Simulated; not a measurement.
# Neighbours in Li₅OsO₆, shell by shell

Li₅OsO₆ in the monoclinic space group C2/m; a = 4.923 Å, b = 8.527 Å, c = 4.890 Å and β = 109.8°. The picture shows the structure after relaxing cell and atoms with LDA.

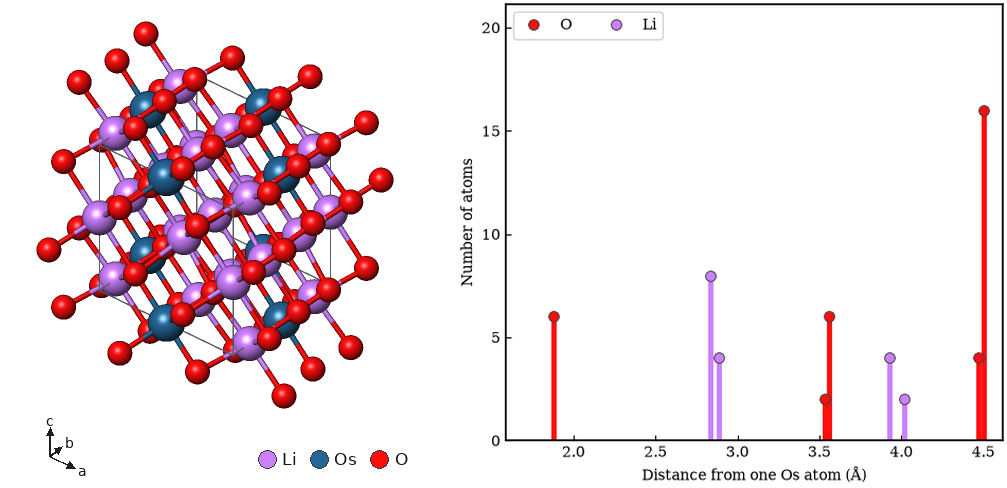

Counting outward from one Os, the atoms come in shells: 6 O at 1.88 Å, 8 Li at 2.84 Å, 4 Li at 2.89 Å and 2 O at 3.53 Å. A pair distribution function has its peaks at these distances, each broadened by the atoms' motion.

| distance (Å) | element | atoms |
| --- | --- | --- |
| 1.877 | O | 6 |
| 2.837 | Li | 8 |
| 2.887 | Li | 4 |
| 3.531 | O | 2 |
| 3.560 | O | 6 |
| 3.925 | Li | 4 |
| 4.014 | Li | 2 |
| 4.467 | O | 4 |
| 4.500 | O | 16 |

Run time: 2 min on 8 threads of Arm Neoverse V1, shared host (cell relaxation, LDA, spin-polarised, Li5OsO6, 12 atoms, k-mesh 8×8×6, cutoff 420 eV).
